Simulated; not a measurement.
# NaH (Fm-3m) at temperature and pressure

Wanted: expansion, heat capacity and stiffness of NaH along isobars.

Method: DFT LDA, scalar-relativistic, plane waves, PAW.

## 1. Set-up

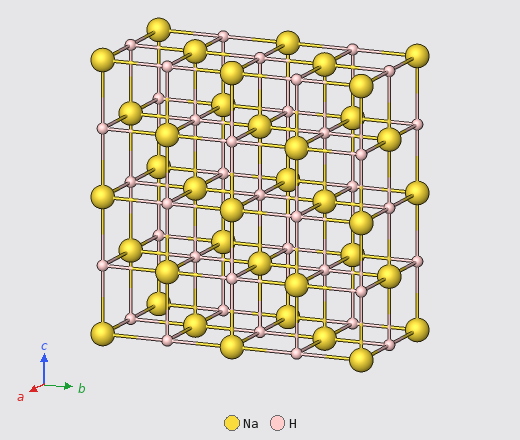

The starting structure, seen slightly off an axis (sodium yellow, hydrogen pink). 1×2×2 cells are drawn. This picture shows the conventional cell, with its axes. Some periodic images of atoms are drawn too.

## 2. Probe on a coarse mesh

Before spending time, one coarse run tells the gap and the pressure of the starting cell.

input.yaml

```yaml
crystal:
  lattice:
    - [0.0, 2.44, 2.44]
    - [2.44, 0.0, 2.44]
    - [2.44, 2.44, 0.0]
  atoms:
    - { symbol: Na, position: [0.0, 0.0, 0.0] }
    - { symbol: H, position: [0.5, 0.5, 0.5] }
kpoints:
  mp_grid: { grid: [6, 6, 6] }
hamiltonian:
  xc: lda
scf:
  occupations: { method: gaussian, width: 0.1 }
output:
  forces: true
  stress: true
  eigenvalues: true
```

On the command line:

```bash
dft run input.yaml --threads 4 --pin off --max-ram 8192MiB --backend cpu --events-out ev --progress --plain --runs-dir out
```

Numbers of over 12 decimals in the logs are rounded to 6 here.

Log:

```text
Engine: dft, aarch64-unknown-linux-gnu
Pseudopotentials: kind: paw
Pseudopotential: Na, paw, valence charge 9, recommended cutoff 420 eV (normal), Na.paw
Pseudopotential: H, paw, valence charge 1, recommended cutoff 420 eV (normal), H.paw
Functional definition: SPW92
  exchange = slater_x
  correlation = pw_c
Crystal: 2 atoms, lattice volume = 29.054 Å³
Basis set: ecut = 420 eV, 537 PW (Γ)
Bands: 9, of which v1, the nominal top of the filled ones, is band 5 counted from 1 (4 counted from 0)
Symmetry: 48 space group operations
Space group: Fm-3m (ITA 225), of the structure as read, at distance tolerance 3.1e-5 Å
k-points: 16 of 216
Non-local potential: Na, projectors of the file, l = 0: 3, l = 1: 2, l = 2: 1
Non-local potential: H, projectors of the file, l = 0: 2, l = 1: 1
PAW form: soft (Blöchl's): semilocal exchange-correlation on the pseudo side does not see the compensation charge
PAW frozen core: Na, regenerated for the run's functional, and the local potential with it (the file was generated under x = pbe(κ = 0.804, μ = 0.219515), c = pbe(β = 0.066725))
PAW one-centre angular grid: Na, 110 points (default); XC on 64 Gauss nodes
PAW one-centre angular grid: H, 110 points (default); XC on 64 Gauss nodes
Initial density: superposition of atomic densities (neutral atoms: chi_scale 0, normalization atom), corrected by the library's trained network
Initial wavefunctions: pseudopotential atomic-orbital guess
Functional: x = slater, c = lda
SCF iter   1: F=—  HF=-1482.672184 eV  |F-HF|=—  |Δ(HF+E_count)|=         —  Δρ=1.17e-2  dr2=3.17e-2  ethr=1.77e-3  ⟨swp⟩=5.0  Hψ=910  notcnv=0
preconditioner: auto → none  [insulator: Δε(μ)=3.238 eV  Ē_g=10.582 eV  σ=0.100 eV  W_gap=1.00  n_scr=8 (ndim 8)  ℏωp=9.7 eV  f_vac=0.000  D(μ)=0.00/eV (n_scr^D=0)  ε∞_Penn≈1.8]
SCF iter   2: F=—  HF=-1482.658446 eV  |F-HF|=—  |Δ(HF+E_count)|=   1.37e-2  Δρ=2.79e-3  dr2=2.03e-3  ethr=3.17e-4  ⟨swp⟩=1.2  Hψ=275  notcnv=0
SCF iter   3: F=—  HF=-1482.657666 eV  |F-HF|=—  |Δ(HF+E_count)|=   7.80e-4  Δρ=1.13e-4  dr2=1.70e-6  ethr=2.03e-5  ⟨swp⟩=1.9  Hψ=159  notcnv=0
SCF iter   4: F=—  HF=-1482.657664 eV  |F-HF|=—  |Δ(HF+E_count)|=   1.80e-6  Δρ=4.73e-5  dr2=1.86e-7  ethr=1.70e-8  ⟨swp⟩=2.1  Hψ=222  notcnv=0
iter 5 did not close the SCF: its close was put off for the readings that it lacked (scf_convergence_deferred on its scf_iter line)
SCF iter   5: F=-1482.657664 eV  HF=-1482.657664 eV  |F-HF|=2.12e-9  |Δ(HF+E_count)|=   3.76e-7  Δρ=6.96e-6  dr2=6.71e-9  ethr=1.86e-9  ⟨swp⟩=3.0  Hψ=209  notcnv=0
SCF iter   6: F=-1482.657664 eV  HF=-1482.657664 eV  |F-HF|=4.96e-11  |Δ(HF+E_count)|=  1.59e-10  Δρ=1.34e-6  dr2=1.31e-10  ethr=6.71e-11  ⟨swp⟩=1.7  Hψ=446  notcnv=0
SCF 1 converged in 6 iterations: F = -1482.657664 eV  dr2 = 1.31e-10
  greatest PAW one-centre occupation: 0.999 electrons in one spin orbital (limit 2), on the Na atom at site 0 (counted from 0), in its partial waves of l = 0
SCF converged after 6 iterations
Free energy (F): -1482.657664 eV
Harris-Foulkes:  -1482.657664 eV  (|F-HF|=4.96e-11)
Internal energy: -1482.657664 eV  (E = F + TS)
E sigma→0 (E₀):  -1482.657664 eV
Fermi energy:    2.229093 eV
--- Per-component energies (eV) ---
  E_band       = -229.918509
  E_kinetic    = 133.092591
  E_local      = -1337.629200  (includes V_loc(G=0)·N_el)
  E_nonlocal   = 117.883711
  E_hartree    = 479.085633
  E_xc         = -46.610241
  E_vxc        = -60.685256  (∫ρ·V_xc dr)
  E_paw        = -245.000693  (= ΣΔE_a)
  E_vpaw       = -40.750770  (= ΣTr[D̂ρ^β])
  E_aug_tail   = -0.001129  (compensation charges beyond the density's cutoff)
  E_ewald      = -583.619228
  E_core_change = 0.140890  (= ΣΔE_core)
  E_smearing   = -0.000000  (= −TS)
  E_closure    = 0.000000  (closes the sum)
  Σ components = -1482.657664   (vs F -1482.657664, Δ=0.00e0)
--- Forces (eV/Å), atoms counted from 1 ---
  atom   1  Na    -0.00000000     0.00000000     0.00000000
  atom   2  H      0.00000000     0.00000000    -0.00000000
  max |Σ_I F_I| component: 1.23e-30 eV/Å
--- Stress (GPa, compression-positive) ---
       -2.611365      -0.000000      -0.000000
       -0.000000      -2.611365       0.000000
        0.000000       0.000000      -2.611365
  P = ⅓ Tr σ = -2.6114 GPa (-26.114 kbar)
--- Band table (eV; the first three rows and the last of 16) ---
  k-point 0: bands = ["-49.2135", "-21.6840", "-21.6840", "-21.6840", "-3.1283", "10.6992", "15.5479", "15.5479", "15.5479"]
  k-point 1: bands = ["-49.2119", "-21.7062", "-21.6867", "-21.6867", "-2.6594", "9.1126", "12.4234", "14.5003", "14.5003"]
  k-point 2: bands = ["-49.2087", "-21.7502", "-21.6921", "-21.6921", "-1.3942", "5.7967", "11.2388", "13.7143", "13.7143"]
  k-point 15: bands = ["-49.2050", "-21.7505", "-21.7262", "-21.7154", "0.5212", "5.4227", "7.2671", "8.7372", "14.9543"]
```

Run time: 0.21 s. Hardware: 4 threads of Arm Neoverse V2, shared host; peak memory 0.23 GiB; 0.44 s of CPU time.

A gap read on the k-mesh alone can miss the band edges.

This step gave:

| Item | Value |
| --- | --- |
| pressure | -2.611 GPa |
| gap on the k-mesh | 3.413 eV |
| volume per atom | 14.53 Å³ |

The start is under -2.6 GPa at this level and looks like an insulator or semiconductor on this mesh.

## 3. Relaxation

Phonons are second derivatives about a minimum, so cell and atoms are relaxed first, inside the symmetry of the start.

input.yaml, the sections that differ from step 2:

```yaml
kpoints:
  mp_grid: { grid: [8, 8, 8] }
scf:
  occupations: { method: gaussian, width: 0.02 }
relax:
  adjacent_minimum: "off"
  f_tol: 0.005
  max_steps: 80
  cell: { stress_tol: 0.05 }
# crystal, hamiltonian, output: as in step 2
```

Log:

```text
[...]
Crystal: 2 atoms, lattice volume = 29.054 Å³
Basis set: ecut = 420 eV, 537 PW (Γ)
Bands: 9, of which v1, the nominal top of the filled ones, is band 5 counted from 1 (4 counted from 0)
Symmetry: 48 space group operations
[...]
k-points: 29 of 512
[...]
SCF iter   1: F=—  HF=-1482.672146 eV  |F-HF|=—  |Δ(HF+E_count)|=         —  Δρ=1.17e-2  dr2=3.16e-2  ethr=1.77e-3  ⟨swp⟩=6.0  Hψ=1738  notcnv=0
[...]
SCF iter   6: F=-1482.657612 eV  HF=-1482.657612 eV  |F-HF|=5.00e-11  |Δ(HF+E_count)|=   1.23e-9  Δρ=1.23e-6  dr2=1.09e-10  ethr=6.82e-11  ⟨swp⟩=1.5  Hψ=827  notcnv=0
SCF 1 converged in 6 iterations: F = -1482.657612 eV  dr2 = 1.09e-10
[...]
relax step   1: F+E_penalty+E_count = -1482.65761162 eV  Δ(F+E_penalty+E_count) = +0.000e0 eV  max|allowed force component| = 7.416e-31 eV/Å  Δτ_max = 0.0000 Å  P = -2.611 GPa  Ω = 29.054 Å³  (6 SCF iters, dr2 threshold 1.00e-7 eV, accepted)
Crystal: 2 atoms, lattice volume = 26.283 Å³
Basis set: ecut = 420 eV, 531 PW (Γ)
[...]
iter 1 solved again at ethr=9.49e-5 eV; its pass at ethr=3.10e-3 eV (dr2=9.49e-3 eV) is discarded
[...]
SCF iter   5: F=-1482.686900 eV  HF=-1482.686900 eV  |F-HF|=3.78e-10  |Δ(HF+E_count)|=   2.82e-7  Δρ=2.35e-6  dr2=7.90e-10  ethr=2.00e-9  ⟨swp⟩=4.9  Hψ=1156  notcnv=0
SCF 2 converged in 5 iterations: F = -1482.686900 eV  dr2 = 7.90e-10
relax step   2: F+E_penalty+E_count = -1482.68690017 eV  Δ(F+E_penalty+E_count) = -2.929e-2 eV  max|allowed force component| = 1.759e-30 eV/Å  Δτ_max = 0.0000 Å  P = -0.486 GPa  Ω = 26.283 Å³  energy of the carried Pulay correction = +9.872e-4 eV  (5 SCF iters, dr2 threshold 2.00e-7 eV, accepted)
Crystal: 2 atoms, lattice volume = 25.723 Å³
[...]
SCF iter   4: F=-1482.687821 eV  HF=-1482.687821 eV  |F-HF|=1.26e-8  |Δ(HF+E_count)|=   9.85e-8  Δρ=1.51e-5  dr2=2.62e-8  ethr=2.00e-9  ⟨swp⟩=5.0  Hψ=1170  notcnv=0
SCF 3 converged in 4 iterations: F = -1482.687821 eV  dr2 = 2.62e-8
relax step   3: F+E_penalty+E_count = -1482.68782125 eV  Δ(F+E_penalty+E_count) = -9.211e-4 eV  max|allowed force component| = 2.876e-31 eV/Å  Δτ_max = 0.0000 Å  P = +0.090 GPa  Ω = 25.723 Å³  energy of the carried Pulay correction = +1.199e-3 eV  (4 SCF iters, dr2 threshold 2.00e-7 eV, accepted)
[...]
relax step   4: F+E_penalty+E_count = -1482.68781190 eV  Δ(F+E_penalty+E_count) = +9.343e-6 eV  max|allowed force component| = 4.273e-31 eV/Å  Δτ_max = 0.0000 Å  P = -0.002 GPa  Ω = 25.809 Å³  energy of the carried Pulay correction = +1.166e-3 eV  (3 SCF iters, dr2 threshold 2.02e-8 eV, accepted)
[...]
SCF iter   4: F=-1482.686920 eV  HF=-1482.686920 eV  |F-HF|=2.27e-12  |Δ(HF+E_count)|=   4.89e-9  Δρ=3.88e-7  dr2=9.68e-12  ethr=1.00e-12  ⟨swp⟩=4.6  Hψ=1108  notcnv=0
SCF 5 converged in 4 iterations: F = -1482.686920 eV  dr2 = 9.68e-12
relax step   5: F+E_penalty+E_count = -1482.68691955 eV  Δ(F+E_penalty+E_count) = +8.924e-4 eV  max|allowed force component| = 2.835e-31 eV/Å  Δτ_max = 0.0000 Å  P = -0.025 GPa  Ω = 25.809 Å³  stress off target by 2.51e-2 GPa  SCF on the basis re-selected at this cell (its energy is not comparable with the rows above)  (4 SCF iters)
basis re-selected at this cell: Δ(F+E_penalty+E_count) = +8.924e-4 eV, ΔP = -0.023 GPa vs the last step (what re-selecting the basis moved, of the pressure what is left beyond the Pulay correction that the steps carried, after the strain that the cell walked since its last selection, with what the two solves' SCF thresholds leave and, on support functions, any second-order correction that the steps lacked; it is no m [...]
SCF converged after 4 iterations
Free energy (F): -1482.686920 eV
[...]
Internal energy: -1482.686920 eV  (E = F + TS)
E sigma→0 (E₀):  -1482.686920 eV
Fermi energy:    2.966048 eV
[...]
--- Stress (GPa, compression-positive) ---
       -0.025051       0.000000       0.000000
        0.000000      -0.025051       0.000000
        0.000000       0.000000      -0.025051
  P = ⅓ Tr σ = -0.0251 GPa (-0.251 kbar)
--- Band table (eV; the first three rows and the last of 29) ---
[...]
--- Relaxed structure (4 steps of the walk, 4 accepted, 1 SCFs on fresh bases) ---
  F+E_penalty+E_count = -1482.68691955 eV   max|allowed force component| = 2.835e-31 eV/Å   (the final SCF, on the basis selected at the relaxed cell)
  cell:  # Å, volume = 25.8086 Å³
    - [0, 2.345551, 2.345551]
    - [2.345551, 0, 2.345551]
    - [2.345551, 2.345551, 0]
  atoms:
    - { symbol: Na, position: [0, 0, 0] }
    - { symbol: H, position: [0.5, 0.5, 0.5] }
```

The job ended after 0.99 s (4 threads; peak memory 0.26 GiB; 2.8 s of CPU time).

Relaxation path:

```
step  energy less that of the first step (eV)  largest force component (eV/Å)  pressure (GPa)  volume (Å³)
   1                                   0.0000                          0.0000           -2.61        29.05
   2                                  -0.0293                          0.0000           -0.49        26.28
   3                                  -0.0302                          0.0000            0.09        25.72
   4                                  -0.0302                          0.0000            0.00        25.81
  5*                                  -0.0293                          0.0000           -0.03        25.81
```

Relaxation steps marked * repeat the geometry before them on a plane-wave basis chosen anew for their cell, so energy and pressure can jump there.

The run keeps the 48 symmetry operations that it works with, so distortions that break them were not tested.

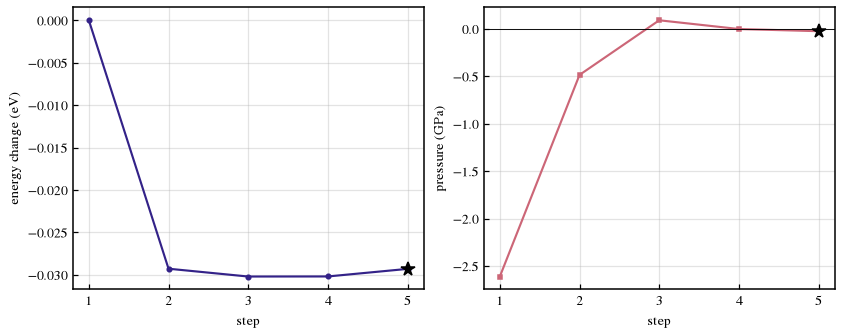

Energy and pressure along the relaxation. Stars mark steps on a basis chosen anew.

| conventional cell, symmetrised | before | after | change |
| --- | --- | --- | --- |
| a (Å) | 4.880 | 4.691 | -3.9 % |
| b (Å) | 4.880 | 4.691 | -3.9 % |
| c (Å) | 4.880 | 4.691 | -3.9 % |
| volume (Å³/atom) | 14.53 | 12.90 | -11.2 % |

The relaxed structure:

```
Na H
1.0
     0.00000    2.34555    2.34555
     2.34555    0.00000    2.34555
     2.34555    2.34555    0.00000
Na H
1 1
Direct
  0.00000 0.00000 0.00000
  0.50000 0.50000 0.50000
```

This step gave:

| Property | Result |
| --- | --- |
| pressure | -0.02505 GPa |
| gap on the k-mesh | 3.547 eV |
| volume per atom | 12.90 Å³ |

The relaxation ends with a pressure of -0.03 GPa.

## 4. A second relaxation

The relaxation is run once more from where the first one ended, as the script does after a large change of volume or of the gap, with mesh and occupations reviewed.

Changes to input.yaml since step 3:

```diff
@@ -2,5 +2,5 @@
   lattice:
-    - [0.0, 2.44, 2.44]
-    - [2.44, 0.0, 2.44]
-    - [2.44, 2.44, 0.0]
+    - [0.0, 2.3455511668, 2.3455511668]
+    - [2.3455511668, 0.0, 2.3455511668]
+    - [2.3455511668, 2.3455511668, 0.0]
   atoms:
```

Log:

```text
[...]
Crystal: 2 atoms, lattice volume = 25.809 Å³
Basis set: ecut = 420 eV, 531 PW (Γ)
Bands: 9, of which v1, the nominal top of the filled ones, is band 5 counted from 1 (4 counted from 0)
Symmetry: 48 space group operations
[...]
k-points: 29 of 512
[...]
P = ⅓ Tr σ = -0.0250 GPa (-0.250 kbar)
--- Band table (eV; the first three rows and the last of 29) ---
[...]
--- Relaxed structure (1 steps of the walk, 1 accepted, 1 SCFs on fresh bases) ---
[...]
cell:  # Å, volume = 25.8086 Å³
    - [0.0, 2.3455511668, 2.3455511668]
    - [2.3455511668, 0.0, 2.3455511668]
    - [2.3455511668, 2.3455511668, 0.0]
  atoms:
    - { symbol: Na, position: [0.0, 0.0, 0.0] }
    - { symbol: H, position: [0.5, 0.5, 0.5] }
[key lines of the parts left out:]
SCF converged after 3 iterations
Free energy (F): -1482.686920 eV
Fermi energy:    2.966049 eV
```

Elapsed: 0.45 s, on 4 threads; peak memory 0.26 GiB.

Little changed from the start: no atom moved by 0.005 Å and no cell edge by 0.1 %.

This step gave:

```yaml
pressure: -0.02504 GPa
```

## 5. Relaxing to small residual forces and stress

The relaxation is repeated with tighter thresholds on force and stress, since phonons are sensitive to what is left; a change of mesh or smearing in the input moves the cell too.

input.yaml, the sections that differ from step 4:

```yaml
scf:
  occupations: { method: fixed }
output:
  forces: true
  stress: true
  eigenvalues: true
  write_density: true
  write_potential: true
  elf: true
  volumetric_format: npy
relax:
  adjacent_minimum: "off"
  f_tol: 0.001
  max_steps: 60
  cell: { stress_tol: 0.01 }
# crystal, kpoints, hamiltonian: as in step 4
```

Log:

```text
[...]
Crystal: 2 atoms, lattice volume = 25.809 Å³
Basis set: ecut = 420 eV, 531 PW (Γ)
Bands: 9, of which v1, the nominal top of the filled ones, is band 5 counted from 1 (4 counted from 0)
Symmetry: 48 space group operations
[...]
k-points: 29 of 512
[...]
SCF iter   1: F=—  HF=-1482.701234 eV  |F-HF|=—  |Δ(HF+E_count)|=         —  Δρ=1.25e-2  dr2=3.09e-2  ethr=1.77e-3  ⟨swp⟩=4.4  Hψ=1483  notcnv=0  defer=52
[...]
SCF iter   6: F=-1482.686920 eV  HF=-1482.686920 eV  |F-HF|=1.50e-11  |Δ(HF+E_count)|=   1.96e-9  Δρ=9.37e-7  dr2=6.29e-11  ethr=7.55e-11  ⟨swp⟩=5.9  Hψ=1558  notcnv=0
SCF 1 converged in 6 iterations: F = -1482.686920 eV  dr2 = 6.29e-11
[...]
relax step   1: F+E_penalty+E_count = -1482.68691955 eV  Δ(F+E_penalty+E_count) = +0.000e0 eV  max|allowed force component| = 7.426e-31 eV/Å  Δτ_max = 0.0000 Å  P = -0.025 GPa  Ω = 25.809 Å³  (6 SCF iters, dr2 threshold 1.00e-7 eV, accepted)
Crystal: 2 atoms, lattice volume = 25.786 Å³
[...]
SCF iter   3: F=-1482.686930 eV  HF=-1482.686930 eV  |F-HF|=7.28e-11  |Δ(HF+E_count)|=   1.74e-8  Δρ=1.97e-6  dr2=7.15e-10  ethr=1.57e-11  ⟨swp⟩=6.0  Hψ=1706  notcnv=0
SCF 2 converged in 3 iterations: F = -1482.686930 eV  dr2 = 7.15e-10
relax step   2: F+E_penalty+E_count = -1482.68693022 eV  Δ(F+E_penalty+E_count) = -1.067e-5 eV  max|allowed force component| = 2.630e-31 eV/Å  Δτ_max = 0.0000 Å  P = -0.001 GPa  Ω = 25.786 Å³  energy of the carried Pulay correction = +8.840e-6 eV  (3 SCF iters, dr2 threshold 1.57e-9 eV, accepted)
[...]
SCF iter   4: F=-1482.686919 eV  HF=-1482.686919 eV  |F-HF|=2.27e-13  |Δ(HF+E_count)|=  5.68e-12  Δρ=5.36e-8  dr2=4.09e-13  ethr=1.00e-12  ⟨swp⟩=5.4  Hψ=1468  notcnv=0
SCF 3 converged in 4 iterations: F = -1482.686919 eV  dr2 = 4.09e-13
relax step   3: F+E_penalty+E_count = -1482.68691867 eV  Δ(F+E_penalty+E_count) = +1.154e-5 eV  max|allowed force component| = 2.054e-31 eV/Å  Δτ_max = 0.0000 Å  P = -0.001 GPa  Ω = 25.786 Å³  stress off target by 1.35e-3 GPa  SCF on the basis re-selected at this cell (its energy is not comparable with the rows above)  (4 SCF iters)
[...]
SCF converged after 4 iterations
Free energy (F): -1482.686919 eV
[...]
Internal energy: -1482.686919 eV  (E = F + TS)
E sigma→0 (E₀):  -1482.686919 eV
Fermi energy:    1.197469 eV
[...]
--- Stress (GPa, compression-positive) ---
       -0.001347       0.000000       0.000000
        0.000000      -0.001347       0.000000
        0.000000       0.000000      -0.001347
  P = ⅓ Tr σ = -0.0013 GPa (-0.013 kbar)
--- Band table (eV; the first three rows and the last of 29) ---
[...]
--- Relaxed structure (2 steps of the walk, 2 accepted, 1 SCFs on fresh bases) ---
[...]
cell:  # Å, volume = 25.7863 Å³
    - [0, 2.344873, 2.344873]
    - [2.344873, 0, 2.344873]
    - [2.344873, 2.344873, 0]
  atoms:
    - { symbol: Na, position: [0, 0, 0] }
    - { symbol: H, position: [0.5, 0.5, 0.5] }
```

Run time: 0.59 s. Hardware: 4 threads; peak memory 0.26 GiB.

Little changed from the start: no atom moved by 0.005 Å and no cell edge by 0.1 %.

Numbers from this step:

```yaml
pressure: -0.001347 GPa
gap_on_the_k_mesh: 3.548 eV
volume_per_atom: 12.89 Å³
```

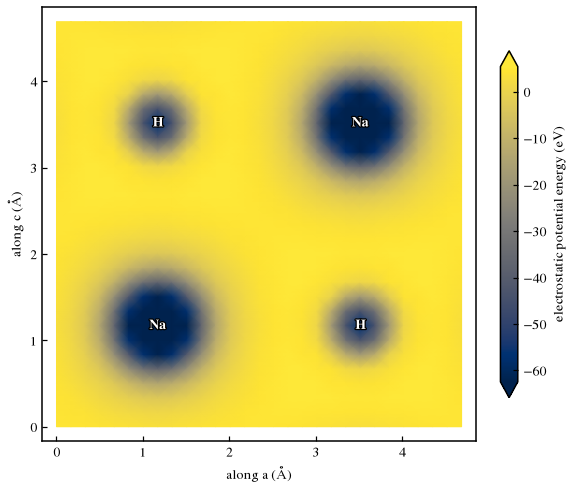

Electrostatic potential energy in the ac plane of the conventional cell at fractional y = 0.000, with atoms of Na and H within 0.2 Å of it. With pseudopotentials it is smooth inside the atoms' cores, unlike the true potential. The map starts off the cell's origin, so that atoms lie inside it.

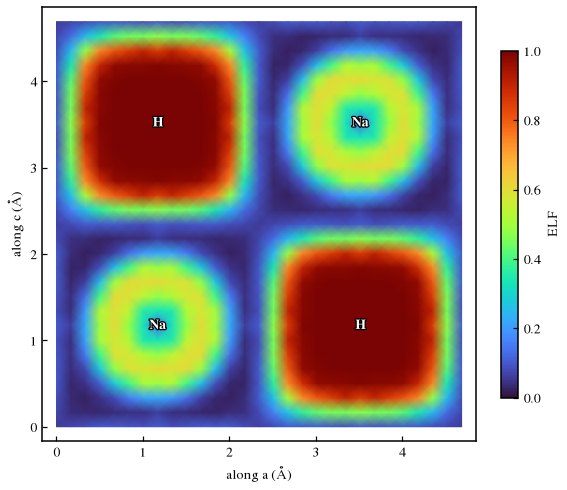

ELF in the ac plane of the conventional cell at fractional y = 0.000, with atoms of Na and H within 0.2 Å of it. It is the smooth field of the valence electrons, not physical close to the nuclei. The map starts off the cell's origin, so that atoms lie inside it.

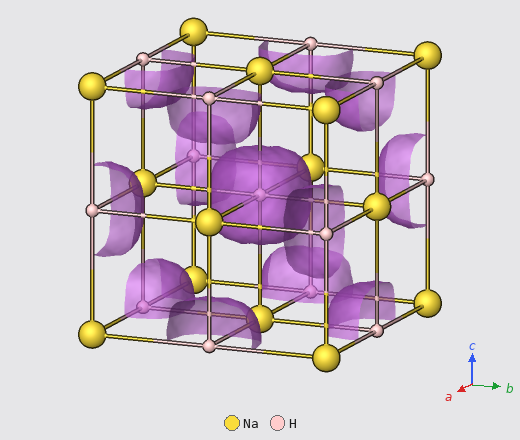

Surface of ELF = 0.85.

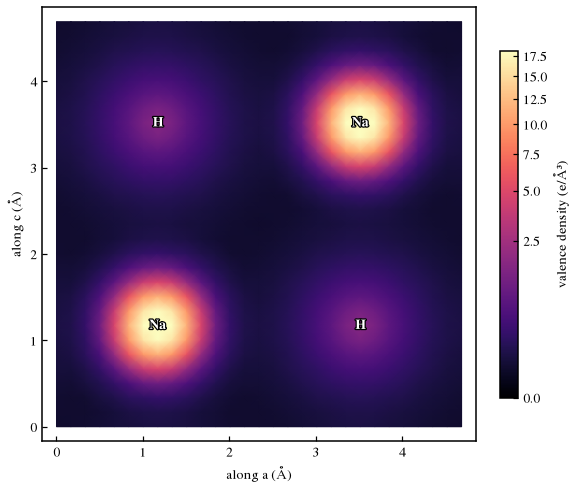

Valence density in the ac plane of the conventional cell at fractional y = 0.000, with atoms of Na and H within 0.2 Å of it. It is the smooth field of the valence electrons, not physical close to the nuclei. The map starts off the cell's origin, so that atoms lie inside it. The colour scale is stretched toward low values.

The residual pressure is -0.0013 GPa, small enough for phonons.

[end of part 1 of 3]

[Logs are printed without paths, hosts, clocks, repeated set-up lines and the standing remarks that a program may print on its own settings, such as how far it seeks lower states.]

[Hosts, paths, dates, database ids (printed as entryN), source tags and the programs' standing remarks are cut or masked in the printed files.]

[A step with changed settings may run another functional than the one named; its input shows which.]
